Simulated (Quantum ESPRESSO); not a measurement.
# Holding the magnetic moment of Fe

Fe (space group Im3̄m, No. 229), a = 2.860 Å. The total spin moment was held at a series of values, computed with LDA in Quantum ESPRESSO (a plane-wave cutoff of 544 eV and 14 × 14 × 14 k-points). The second plot shows the slope dE/dM, which is the magnetic field needed to hold each moment. Energies count from the state without a moment.

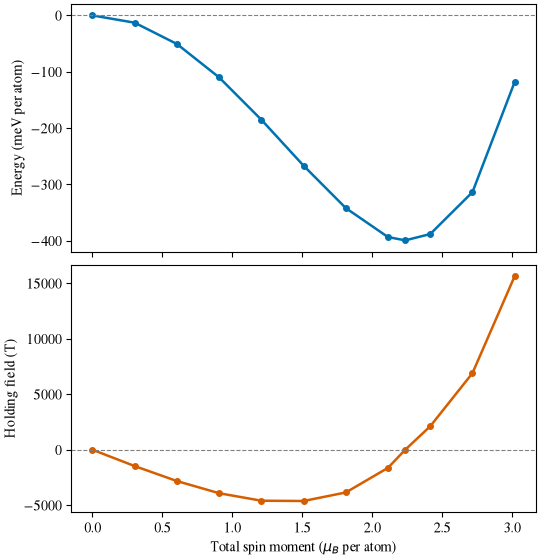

The energy falls as soon as a moment forms, so the state without spin is unstable, as by Stoner's criterion. A run with a free moment settles at 2.24 μB per atom, where the slope vanishes. The lowest point of the curve is 399 meV below the state without spin. Holding 3.02 μB would take about 16000 T, far more than any laboratory magnet gives. The real crystal is a ferromagnet.

Measured cost of this study's runs, whether or not they are used above (Quantum ESPRESSO's pw.x, SCF, LDA, spin-polarised, Fe, 1 atom, k-mesh 14×14×14, cutoff 544.2 eV): 12 runs, 6.5 to 8.9 s each, on 2 MPI ranks of Intel Xeon Platinum 8259CL at 2.50GHz (Skylake/Cascade Lake), shared host.

[This study's Quantum ESPRESSO runs used version 7.5.]
